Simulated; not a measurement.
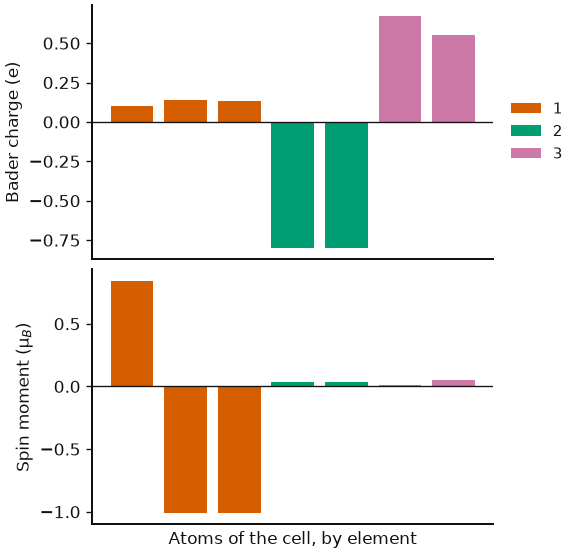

Bader charges of the atoms (positive: electrons lost), with their spin moments below.

Structure: In$_{2}$Co$_{3}$S$_{2}$, space group R-3m (No. 166), 7 atoms in the cell, a database entry, rescaled.

Method: DFT with r2SCAN, PAW plane waves, spin-polarised, 5×5×5 k mesh, Fermi-Dirac smearing of 0.12 eV.

**Which number is which element?**

1 is Co; 2 is S; 3 is In. The Bader charges are In from +0.55 to +0.67 e, Co +0.13 e and S −0.80 e.

This magnetic state lies 8 meV an atom above the lowest one found.

The run behind this (7 atoms in its input) took 5.9 min of wall time on one thread (processor not recorded). The program was a development build.
